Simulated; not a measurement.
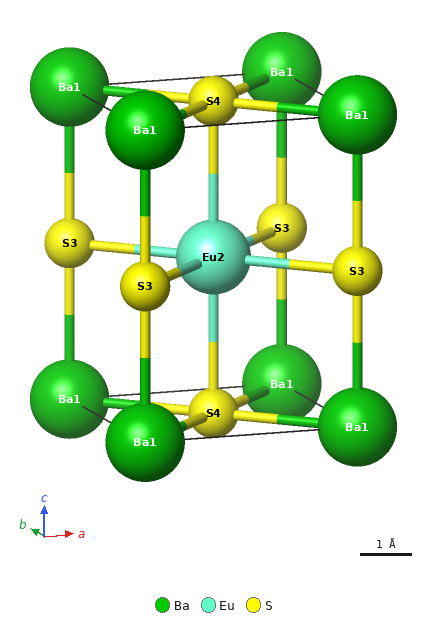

*The input geometry (ball-and-stick view of the cell of the calculation, seen slightly off an axis; atoms are numbered from 1 in the order of the input).*

Near neighbours in the crystal (not all of them lie inside the picture): Ba has 6 S at 3.13 Å; Eu has 6 S at 3.13 Å; S has 2 Ba at 3.13 Å and 4 Eu at 3.13 Å; S has 4 Ba at 3.13 Å and 2 Eu at 3.13 Å.

## Geometry relaxation of BaEuS2

- system: BaEuS2 (P4/mmm, 4 atoms in the cell)
- method: DFT PBE+U, scalar-relativistic, plane waves, PAW, Ueff = 6 eV on Eu f, spin-polarised

The structure derives from a Materials Project entry. Figures and captions count atoms from 1; the log counts them from 0 in places.

### The input
```yaml
crystal:
  lattice:
    - [4.4219981068, 0.0, 0.0]
    - [0.0, 4.4219981068, 0.0]
    - [0.0, 0.0, 6.2552101511]
  atoms:
    - { symbol: Ba, position: [0.0, 0.0, 0.0] }
    - { symbol: Eu, position: [0.5, 0.5, 0.5], spin: 7.59 }
    - { symbol: S, position: [0.0, 0.0, 0.5] }
    - { symbol: S, position: [0.5, 0.5, 0.0] }
basis:
  ecutwfc: 420
  ecutrho_ratio: 4
kpoints:
  mp_grid: { grid: [6, 6, 4] }
hamiltonian:
  xc: pbe
  hubbard: { sites: [{ species: Eu, l: f, u_eff: 6.0 }] }
scf:
  occupations: { method: gaussian, width: 0.05 }
  lower_state_search: "off"
output:
  forces: true
  stress: true
  eigenvalues: true
  populations: true
magnetization:
  spin_polarized: true
relax:
  f_tol: 0.015
  max_steps: 40
  cell: { stress_tol: 0.15, fix: [volume] }
checkpoint:
  read: start.run
  write: ck
  compress: false
  write_wavefunctions: false
  write_every: 100000
```

Hardware: 4 threads of Arm Neoverse V1, 24 GiB of memory available, shared host.

Launched with:
```bash
dft run input.yaml --threads 4 --pin off --max-ram 6144MiB --backend cpu --events-out ev --progress --plain --runs-dir out
```

### Output
```
Warning: checkpoint.read: spin seed differs: saved bffcd8ec181f…, current 6b28bf960d85…; the loaded state replaces the seed-built initial guess (but the starting_ns of a DFT+U solve that opens without the state's occupation matrices), so the run may converge into the producing seed's basin, or, where the symmetry group that follows from this deck's starting moments and starting_ns does not hold the saved magnetisation, lose that magnetisation at its first build. Where atoms have moved since the state was saved, this difference can also decide whether moments are moved with them. A self-consistent run of this deck without the state starts from its starting moments and, under a DFT+U term, its starting_ns
Ba: projections on atomic orbitals take those of the free atom [Kr 4d10] 5s2 5p6 6s2, of charge +0.00 (hamiltonian.pseudopotentials.projection_atoms); the dataset's partial waves leave at most 9.7e-6 of an orbital's norm unspanned inside its sphere
Eu: projections on atomic orbitals take those of the free atom [Kr 4d10] 4f7 5s2 5p6 5d0 6s2, of charge +0.00 (hamiltonian.pseudopotentials.projection_atoms); the dataset's partial waves leave at most 1.0e-3 of an orbital's norm unspanned inside its sphere
S: projections on atomic orbitals take those of the free atom [Ne] 3s2 3p4, of charge +0.00 (hamiltonian.pseudopotentials.projection_atoms); the dataset's partial waves leave at most 1.6e-7 of an orbital's norm unspanned inside its sphere
Engine: dft, aarch64-unknown-linux-gnu
Pseudopotentials: kind: paw
Pseudopotential: Ba, paw, valence charge 10, recommended cutoff 420 eV (normal), Ba.paw
Pseudopotential: Eu, paw, valence charge 17, recommended cutoff 420 eV (normal), Eu.paw
Pseudopotential: S, paw, valence charge 6, recommended cutoff 420 eV (normal), S.paw
Functional definition: PBE
  parameter kappa = 0.804
  parameter beta = 0.06672455060314922
  exchange = pbe_x(kappa = kappa, mu = beta*pi^2/3)
  correlation = pbe_c(beta = beta)
Crystal: 4 atoms, lattice volume = 122.315 Å³
Basis set: ecut = 420 eV, 2429 PW (Γ), exchange–correlation on 60×60×90 points (8 copies of the dense FFT grid, shifted against one another)
Bands: 28, of which v1, the nominal top of the filled ones, is band 20 counted from 1 (19 counted from 0)
Symmetry: 16 space group operations
Space group: P4/mmm (ITA 123), of the structure as read, at distance tolerance 5.0e-5 Å
Magnetic group: BNS 123.339 (UNI 999), of the structure as read, at distance tolerance 5.0e-5 Å
k-points: 30 of 144
Non-local potential: Ba, projectors of the file, l = 0: 3, l = 1: 2, l = 2: 2, l = 3: 2
Non-local potential: Eu, projectors of the file, l = 0: 3, l = 1: 2, l = 2: 2, l = 3: 3
Non-local potential: S, projectors of the file, l = 0: 2, l = 1: 2, l = 2: 2
PAW form: soft (Blöchl's): semilocal exchange-correlation on the pseudo side does not see the compensation charge
PAW one-centre angular grid: Ba, 194 points (default); XC on 64 Gauss nodes
PAW one-centre angular grid: Eu, 590 points (default); XC on 64 Gauss nodes
PAW one-centre angular grid: S, 110 points (default); XC on 64 Gauss nodes
Initial density: read from a saved state, or passed on in memory by an earlier SCF of this step, an earlier step, the calling program or the single point that the run made first
Stability of the state it starts from, as read at its close in the collinear treatment: not read negative (Ritz values of 1 − χ₀K, real part plus size of imaginary part, from 0.93 to 2.2, by its mixing steps under the symmetry group of the SCF that read it); nothing settles its magnetic order
Starting moments: Σ|m| = 7.59 μB on 1 of 4 sites; this step starts from the density that it was given
Initial wavefunctions: pseudopotential atomic-orbital guess
Functional: x = pbe(κ = 0.804, μ = 0.2195149727645171), c = pbe(β = 0.06672455060314922)
iter 1 solved again at ethr=2.39e-7 eV; its pass at ethr=3.10e-3 eV (dr2=9.32e-5 eV) is discarded
SCF iter   1: F=—  HF=-16528.303014 eV  |F-HF|=—  |Δ(HF+E_count)|=         —  Δρ=1.79e-6 (↑1.79e-6 ↓1.53e-6)  dr2=1.48e-8  dr2_m=3.44e-10  M=7.000 μB ∫|m|=7.141 μB  β_m=0.30  ethr=2.39e-7  ⟨swp⟩=4.4  Hψ=16411  notcnv=0
eigensolver tolerance schedule: the retry pair's looser diagonalisation over-reported the residual by 6278.30 of it (diagonalisation noise at 0.94 of the residual, at the tolerance the schedule requests for it); recorded, not acted on — ethr = c·dr2/N_el stays at c = 1.0e-1
preconditioner: auto → Resta (q_TF=auto, 2.255 Å⁻¹)  ε∞=3.7  [insulator: Δε(μ)=1.649 eV  Ē_g=12.131 eV  σ=0.050 eV  W_gap=1.00  n_scr=28 (ndim 8)  ℏωp=19.9 eV  f_vac=0.000  D(μ)=0.00/eV (n_scr^D=0)  ε∞_Penn≈3.7]
spin=Collinear: Resta preconditioning applied to the charge; magnetization (m = ρ↑ − ρ↓) channel mixes plain (no charge-response kernel on spin).
SCF iter   2: F=-16528.303015 eV  HF=-16528.303015 eV  |F-HF|=1.25e-8  |Δ(HF+E_count)|=   2.41e-7  Δρ=1.27e-6 (↑1.27e-6 ↓1.20e-6)  dr2=9.15e-9  dr2_m=8.27e-11  M=7.000 μB ∫|m|=7.141 μB  ethr=3.81e-11  ⟨swp⟩=9.3  Hψ=8533  notcnv=0
SCF 1 converged in 2 iterations: F = -16528.303015 eV  dr2 = 9.15e-9
  greatest PAW one-centre occupation: 1.000 electrons in one spin orbital (limit 2), on the Eu atom at site 1 (counted from 0), in its partial waves of l = 0
relax step   1: F+E_penalty+E_count = -16528.30301464 eV  Δ(F+E_penalty+E_count) = +0.000e0 eV  max|allowed force component| = 3.703e-29 eV/Å  Δτ_max = 0.0000 Å  P = -0.468 GPa  Ω = 122.315 Å³  fix = [volume]  reactions: volume -0.468 GPa  (2 SCF iters, dr2 threshold 1.00e-7 eV, accepted)
Initial density: handed on by an earlier stage of this run
Initial wavefunctions: pseudopotential atomic-orbital guess (no wavefunctions were taken with the density)
iter 1 solved again at ethr=2.38e-7 eV; its pass at ethr=3.10e-3 eV (dr2=9.29e-5 eV) is discarded
SCF iter   1: F=—  HF=-16528.303016 eV  |F-HF|=—  |Δ(HF+E_count)|=         —  Δρ=1.29e-6 (↑1.29e-6 ↓1.21e-6)  dr2=9.23e-9  dr2_m=1.25e-10  M=7.000 μB ∫|m|=7.141 μB  β_m=0.30  ethr=2.38e-7  ⟨swp⟩=4.4  Hψ=16411  notcnv=0
eigensolver tolerance schedule: the retry pair's looser diagonalisation over-reported the residual by 10059.99 of it (diagonalisation noise at 3.41 of the residual, at the tolerance the schedule requests for it); recorded, not acted on — ethr = c·dr2/N_el stays at c = 1.0e-1
preconditioner: auto → Resta (q_TF=auto, 2.255 Å⁻¹)  ε∞=3.7  [insulator: Δε(μ)=1.649 eV  Ē_g=12.130 eV  σ=0.050 eV  W_gap=1.00  n_scr=28 (ndim 8)  ℏωp=19.9 eV  f_vac=0.000  D(μ)=0.00/eV (n_scr^D=0)  ε∞_Penn≈3.7]
spin=Collinear: Resta preconditioning applied to the charge; magnetization (m = ρ↑ − ρ↓) channel mixes plain (no charge-response kernel on spin).
SCF iter   2: F=—  HF=-16528.303015 eV  |F-HF|=—  |Δ(HF+E_count)|=   1.12e-6  Δρ=9.81e-7 (↑9.81e-7 ↓9.69e-7)  dr2=5.99e-9  dr2_m=3.83e-11  M=7.000 μB ∫|m|=7.141 μB  β_m=0.65  ethr=2.37e-11  ⟨swp⟩=3.3  Hψ=3729  notcnv=0
SCF iter   3: F=—  HF=-16528.303015 eV  |F-HF|=—  |Δ(HF+E_count)|=   9.78e-9  Δρ=4.19e-7 (↑4.19e-7 ↓4.11e-7)  dr2=7.24e-10  dr2_m=6.28e-11  M=7.000 μB ∫|m|=7.141 μB  β_m=0.58  ethr=1.54e-11  ⟨swp⟩=2.0  Hψ=2680  notcnv=0
SCF iter   4: F=-16528.303015 eV  HF=-16528.303015 eV  |F-HF|=1.09e-11  |Δ(HF+E_count)|=  3.75e-10  Δρ=2.57e-7 (↑2.07e-7 ↓2.57e-7)  dr2=1.57e-10  dr2_m=1.56e-11  M=7.000 μB ∫|m|=7.141 μB  ethr=1.00e-12  ⟨swp⟩=7.6  Hψ=7438  notcnv=0
SCF 2 converged in 4 iterations: F = -16528.303015 eV  dr2 = 1.57e-10
relax step   2: F+E_penalty+E_count = -16528.30301464 eV  Δ(F+E_penalty+E_count) = -2.710e-9 eV  max|allowed force component| = 3.377e-29 eV/Å  Δτ_max = 0.0000 Å  P = -0.468 GPa  Ω = 122.315 Å³  fix = [volume]  reactions: volume -0.468 GPa  stress off target by 4.82e-2 GPa on what of the cell is left free  SCF on the basis re-selected at this cell (its energy is not comparable with the rows above)  (4 SCF iters)
```

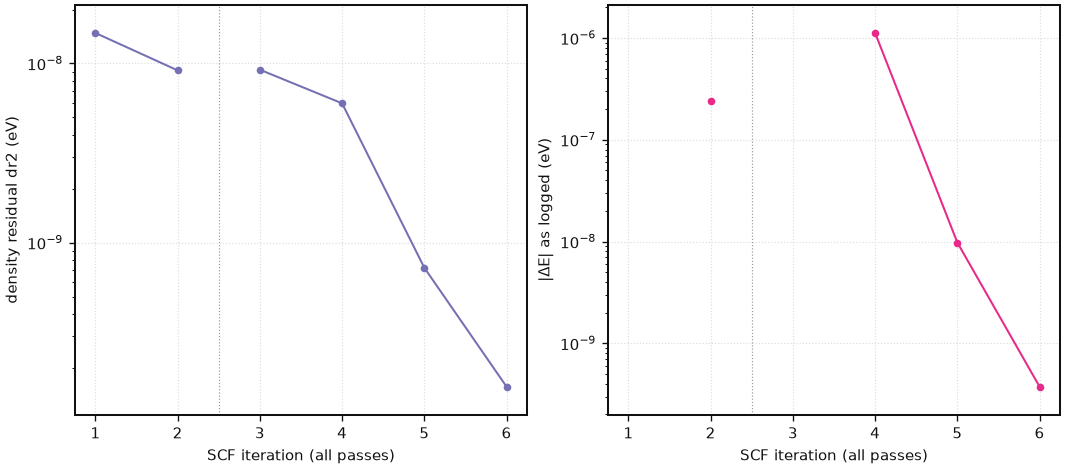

*Convergence of the self-consistent field: density residual dr2 and size of the energy change against the SCF iteration. The dotted lines part the SCF passes of the relaxation: geometry steps, rejected trials and re-solves on a re-selected basis.*

The passes take 2 and 4 iterations.

```
basis re-selected at this cell: Δ(F+E_penalty+E_count) = -2.710e-9 eV, ΔP = +0.000 GPa vs the last step (what re-selecting the basis moved, of the pressure what is left beyond the Pulay correction that the steps carried, after the strain that the cell walked since its last selection, with what the two solves' SCF thresholds leave and, on support functions, any second-order correction that the steps lacked; it is no measure of the basis error at this ecutwfc). This SCF's stress stands 4.82e-2 GPa from its target on what of the cell is left free (relax.cell.stress_tol is 1.50e-1 GPa) and its largest allowed force component is 3.38e-29 eV/Å (relax.f_tol is 1.50e-2 eV/Å): within both
SCF converged after 4 iterations
Magnetization: 7.0000 μB (23.0000 up, 16.0000 down)
Absolute magnetization: 7.1413 μB (∫|ρ↑−ρ↓|, with the PAW one-centre terms)
Spin contamination: 0.0083 ħ² per cell (⟨S²⟩ above its minimum at these occupations)
Per-site moments (μB) at R_I (Å): [(0.0029472780105833547, 1.2898152496813464), (6.903595210546337, 1.2898152496813464), (-0.04429538303632089, 1.2898152496813464), (-0.02234061639474765, 1.2898152496813464)]
Free energy (F): -16528.303015 eV
Harris-Foulkes:  -16528.303015 eV  (|F-HF|=1.09e-11)
Internal energy: -16528.303015 eV  (E = F + TS)
E sigma→0 (E₀):  -16528.303015 eV
Fermi energy:    7.605067 eV
--- Per-component energies (eV) ---
  E_band       = -99.278908
  E_kinetic    = 731.836750
  E_local      = -2828.105021  (includes V_loc(G=0)·N_el)
  E_nonlocal   = 596.141850
  E_hartree    = 1105.347962
  E_xc         = -540.259722
  E_vxc        = -514.259751  (∫ρ·V_xc dr)
  E_hubbard    = 0.071451  (on-site DFT+U / exact-exchange correction)
  E_vhub       = -20.846153  (the Hubbard potential's part of the band-sum identity)
  E_paw        = -12819.400461  (= ΣΔE_a)
  E_vpaw       = -274.742667  (= ΣTr[D̂ρ^β])
  E_aug_tail   = 0.000002  (compensation charges beyond the density's cutoff)
  E_ewald      = -2773.935825
  E_smearing   = -0.000000  (= −TS)
  E_closure    = 0.000000  (closes the sum)
  Σ components = -16528.303015   (vs F -16528.303015, Δ=0.00e0)
--- Forces (eV/Å), atoms counted from 1 ---
  atom   1  Ba    -0.00000000     0.00000000     0.00000000
  atom   2  Eu     0.00000000    -0.00000000     0.00000000
  atom   3  S     -0.00000000     0.00000000     0.00000000
  atom   4  S      0.00000000     0.00000000     0.00000000
  max |Σ_I F_I| component: 4.16e-29 eV/Å
--- Stress (GPa, compression-positive) ---
       -0.444159       0.000000       0.000000
        0.000000      -0.444159       0.000000
        0.000000       0.000000      -0.516400
  P = ⅓ Tr σ = -0.4682 GPa (-4.682 kbar)
--- Band table (eV; the first three rows and the last of 60) ---
  k-point 0 ↑: bands = ["-32.6042", "-19.2867", "-11.4755", "-11.4340", "-11.4340", "-4.6918", "-4.4988", "-4.4988", "-4.1890", "-3.9550", "5.3319", "5.3319", "5.3673", "5.6168", "5.7955", "5.7955", "5.8732", "5.9161", "6.4118", "6.4118", "6.7543", "6.7805", "6.7805", "8.4294", "9.4422", "10.1680", "10.1680", "10.2035"]
  k-point 1 ↑: bands = ["-32.6042", "-19.2865", "-11.4803", "-11.4339", "-11.4339", "-5.0761", "-4.4985", "-4.4985", "-3.9574", "-3.6270", "5.0846", "5.2712", "5.3101", "5.3101", "5.8418", "5.8418", "5.8646", "5.9150", "6.2477", "6.3448", "6.3448", "6.6967", "6.6967", "8.6131", "9.8433", "9.9444", "10.6968", "10.6968"]
  k-point 2 ↑: bands = ["-32.6042", "-19.2862", "-11.4852", "-11.4337", "-11.4337", "-5.2835", "-4.4982", "-4.4982", "-3.8995", "-3.2917", "4.8075", "4.8390", "5.2882", "5.2882", "5.8561", "5.9102", "5.9102", "5.9138", "6.0543", "6.2452", "6.2452", "6.6360", "6.6360", "8.9954", "9.3097", "10.2902", "11.1586", "11.4629"]
  k-point 29 ↓: bands = ["-29.4527", "-19.2430", "-9.1826", "-9.1826", "-9.1538", "-5.1745", "-4.8063", "-4.8063", "-3.8375", "-3.2241", "5.1149", "5.1971", "5.2865", "5.2865", "6.0288", "6.0288", "10.8921", "10.8921", "10.9342", "10.9342", "12.5744", "13.0373", "13.1197", "13.6782", "14.2043", "14.4144", "15.6023", "15.6023"]
Occupation matrices written to [file]
--- Relaxed structure (1 steps of the walk, 1 accepted, 1 SCFs on fresh bases) ---
  F+E_penalty+E_count = -16528.30301464 eV   max|allowed force component| = 3.377e-29 eV/Å   (the final SCF, on the basis selected at the relaxed cell)
  cell:  # Å, volume = 122.3148 Å³
    - [4.4219981068, 0.0, 0.0]
    - [0.0, 4.4219981068, 0.0]
    - [0.0, 0.0, 6.2552101511]
  atoms:
    - { symbol: Ba, position: [0.0, 0.0, 0.0] }
    - { symbol: Eu, position: [0.5, 0.5, 0.5] }
    - { symbol: S, position: [0.0, 0.0, 0.5] }
    - { symbol: S, position: [0.5, 0.5, 0.0] }
--- Löwdin populations: 4 sites ---
  site symbol       q [e]    m [muB]
     0     Ba      8.3057     0.0017
     1     Eu     16.6695     7.0679
     2      S      6.7157    -0.0550
     3      S      6.9979    -0.0273
  spilling = 0.007980 (of n_electrons = 39.000000)
```

### File populations.tsv
```
# site	symbol	l	j	q_up	q_dn
# orbitals = lowdin
# n_electrons = 39.000000
# spilling = 0.007980
# projection_atom_Ba: [Kr 4d10] 5s2 5p6 6s2
# projection_atom_Eu: [Kr 4d10] 4f7 5s2 5p6 5d0 6s2
# projection_atom_S: [Ne] 3s2 3p4
0	Ba	0_5S	-	0.974215	0.973644
0	Ba	0_6S	-	0.193740	0.193373
0	Ba	1_5P	-	2.985726	2.984965
1	Eu	0_5S	-	0.986323	0.988323
1	Eu	0_6S	-	0.227331	0.209986
1	Eu	1_5P	-	2.994329	2.991134
1	Eu	2_5D	-	0.673362	0.598346
1	Eu	3_4F	-	6.987341	0.013040
2	S	0_3S	-	0.855488	0.857767
2	S	1_3P	-	2.474849	2.527571
3	S	0_3S	-	0.888806	0.889600
3	S	1_3P	-	2.596499	2.623034
```

### Trajectory as extended XYZ (Å, eV, eV/Å), 2 frames, from step=1 to step=2
```
4
Lattice="4.4220 0.0000 0.0000 0.0000 4.4220 0.0000 0.0000 0.0000 6.2552" Properties=species:S:1:pos:R:3:forces:R:3 step=1 energy=-16528.30302 pressure_GPa=-0.47
Ba    0.0000    0.0000    0.0000    0.0000   0.0000   0.0000
Eu    2.2110    2.2110    3.1276    0.0000   0.0000   0.0000
S     0.0000    0.0000    3.1276    0.0000   0.0000   0.0000
S     2.2110    2.2110    0.0000    0.0000   0.0000   0.0000
4
Lattice="4.4220 0.0000 0.0000 0.0000 4.4220 0.0000 0.0000 0.0000 6.2552" Properties=species:S:1:pos:R:3:forces:R:3 step=2 energy=-16528.30302 pressure_GPa=-0.47
Ba    0.0000    0.0000    0.0000    0.0000   0.0000   0.0000
Eu    2.2110    2.2110    3.1276    0.0000   0.0000   0.0000
S     0.0000    0.0000    3.1276    0.0000   0.0000   0.0000
S     2.2110    2.2110    0.0000    0.0000   0.0000   0.0000
```

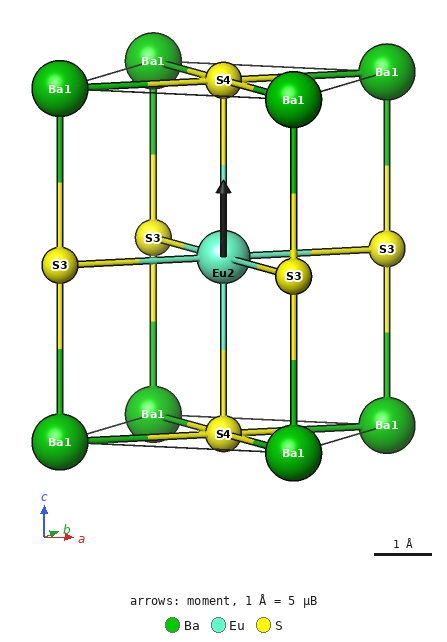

*Magnetic moments of the sites as black arrows (ball-and-stick view of the cell of the calculation, seen slightly off an axis; atoms are numbered from 1 in the order of the input); small moments hardly show. The run is collinear, so the axis drawn is arbitrary.*

Site moments: Eu2 (6.90 μB). They are counted near the atoms and needn't add up to the moment of the cell.

### Summary

| quantity | value |
| --- | --- |
| outcome | converged |
| space group (tolerance 0.01 Å) | P4/mmm (123) |
| electrons treated | 39 |
| free energy | −16528.3030 eV |
| Fermi energy | 7.605 eV |
| gap on the k-point mesh | 1.65 eV |
| net moment of the cell | 7.00 μB |
| integrated absolute moment | 7.14 μB |
| pressure | −0.47 GPa |
| final volume | 122.31 Å³ |
| largest force (length of the vector) at the end | under 0.001 eV/Å |
| final cell | a = 4.422 Å, b = 4.422 Å, c = 6.255 Å, α = 90.00°, β = 90.00°, γ = 90.00° |
| wall time | 11 s (CPU time 37 s) |
| peak memory | 0.66 GiB |

### Notes

DFT+U on an f shell has many self-consistent states, and spin–orbit coupling is left out here.
